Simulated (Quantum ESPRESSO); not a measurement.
Consider NdO (Fm-3m).

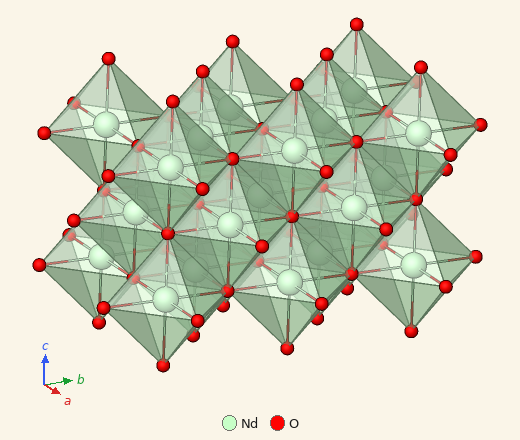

The structure (neodymium light green, oxygen red). 1×2×1 conventional cells are drawn. Some periodic images of atoms are drawn too.

```
CELL_PARAMETERS angstrom
0.00000 2.52582 2.52582
2.52582 0.00000 2.52582
2.52582 2.52582 0.00000
ATOMIC_POSITIONS crystal
Nd 0.00000 0.00000 0.00000
O 0.50000 0.50000 0.50000
```

Absorber: atom 2, with 6 Nd at 2.53 Å (octahedral, site symmetry m-3m). Method: Quantum ESPRESSO XSpectra, LDA, excited-electron core hole (neutral cell), 12-atom cell with 6.2 Å between holes, 5×6×6 k points, dipole transitions, Lorentzian half width 0.3 eV up to 4 eV, rising linearly to 2.5 eV at 25 eV, without spin-orbit coupling.

Question: Where do the maxima of the O K edge fall?

Main maxima up to 24 eV above the zero (height): 0.8 eV (1.56), 1.9 eV (1.98), 3.6 eV (1.43), 5.8 eV (1.74), 8.4 eV (0.73) and 18.0 eV (1.20). A K edge sees empty p states on the absorber. The total-energy difference is 535.03 eV. One term is added: -8.83 eV, since the hole is spin-paired here and a spin-polarised one costs that much less in the free atom (computed apart). The photon energy is then 526.20 eV. The functional leaves an error in such absolute values: in the free atom LDA prices this hole 4.1 eV below PBE (computed apart), and PBE is itself good to a few eV.

The O K spectrum (energy from the energy zero of the input (xe0, at the border of filled and empty states); intensity scaled to a mean of 1 over the first 20 eV; the points at xe0, where the cut of filled states can leave a spike, are interpolated):

```tsv
E (eV)	intensity
-2.0	0.07
-0.5	0.29
1.0	1.52
2.5	1.21
4.0	1.34
5.5	1.69
7.0	0.82
8.5	0.73
10.0	0.59
11.5	0.54
13.0	0.52
14.5	0.63
16.0	0.96
17.5	1.18
19.0	1.10
20.5	0.81
22.0	0.64
23.5	0.53
25.0	0.49
26.5	0.49
28.0	0.53
29.5	0.60
31.0	0.64
```

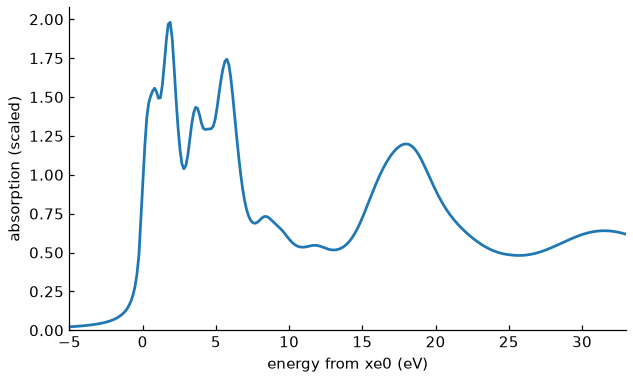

The O K edge.

The run has no spin polarisation, although Nd can carry a moment. Lanthanide 4f electrons are frozen in the core. The unit cell's mesh shows no gap over 0.35 eV. That is right for a metallic compound; for a small-gap or correlated insulator it would be the fault of the functional or of the assumed magnetic order, and the hole would be screened too well. The holes are only 6.2 Å apart, so the shape is probably not converged with cell size; no larger cell was run here. The structure is a computed Materials Project entry and may be a hypothetical form.

Wall times of the underlying runs (LDA, NdO, cutoff 50 Ry), on shared hosts:

| program | run | atoms | k-mesh | core hole | hardware | wall time |
| --- | --- | --- | --- | --- | --- | --- |
| Quantum ESPRESSO's pw.x | SCF | 2 | 9×9×9 | – | 4 MPI ranks of Intel Xeon Platinum 8488C (Sapphire Rapids) | 4 s |
| Quantum ESPRESSO's pw.x | SCF | 12 | 5×5×5 | XCH | 4 MPI ranks of Intel Xeon Platinum 8488C (Sapphire Rapids) | 2.1 min |
| Quantum ESPRESSO's xspectra.x | a stored spectrum broadened anew | 12 | 5×6×6 | XCH | 1 thread of Intel Xeon Platinum 8488C (Sapphire Rapids) | 5.1 s |

Each time is that of one step. Some steps read the files of earlier runs, which need not all be listed here.

[Banner, clock and machine lines of the logs are left out without a mark of their own.]

[Logs are printed without paths, hosts, clocks, repeated set-up lines and the standing remarks that a program may print on its own settings, such as how far it seeks lower states.]

[Hosts, paths, dates, database ids (printed as entryN), source tags and the programs' standing remarks are cut or masked in the printed files.]

[Lists of maxima count a maximum above −3 eV only where it reaches 4 % of the highest in the window and stands out from its surroundings by 2 % of it (1.5 % where it reaches 55 %); shoulders and weaker maxima are passed over, and of the rest the first, up to two pre-edge ones and the few strongest are named.]

[This study's Quantum ESPRESSO runs used version 7.5.]
